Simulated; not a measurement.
# BeTe: the dielectric function

BeTe (space group F4̄3m, No. 216), a = 5.626 Å. The run used LDA, from independent transitions between the bands, on a mesh of 10 × 10 × 10 k-points with the bands interpolated in between, with Gaussian lines of 0.17 eV full width.

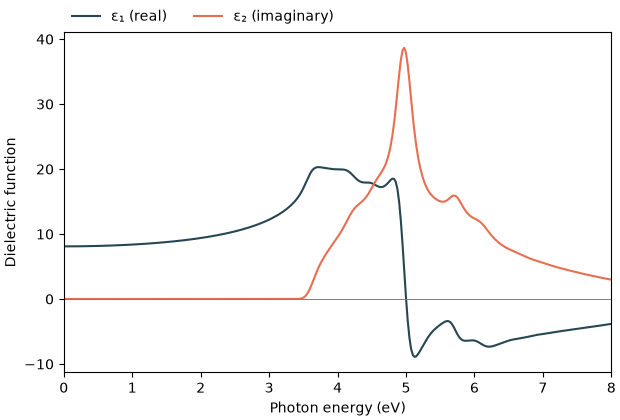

With the ions held still, the dielectric constant at zero frequency is 8.10; its root, 2.85, is the refractive index between the lattice vibrations and the gap. ε₂ is largest at 5.0 eV, where it reaches 38.7. ε₁ turns negative at 5.0 eV. The smallest vertical gap is 3.62 eV; what little ε₂ shows below it comes from the line width.

Excitons are missing, so measured absorption is stronger near its onset. Local fields are left out too. The smallest gap of all, 1.88 eV, is indirect; the weak absorption that sets in there needs phonons and is missing here. LDA as a rule gives too small gaps, so direct absorption probably starts at a higher energy in the real crystal. Spin–orbit coupling, sizeable for Te, isn't included.

Unless a measurement is named, the values are calculated.

The run (SCF, optical response and bands, LDA, BeTe, 2 atoms, k-mesh 7×7×7, cutoff 420 eV, dense mesh 10×10×10) took 5.5 s on 4 threads of Arm Neoverse V2, shared host.
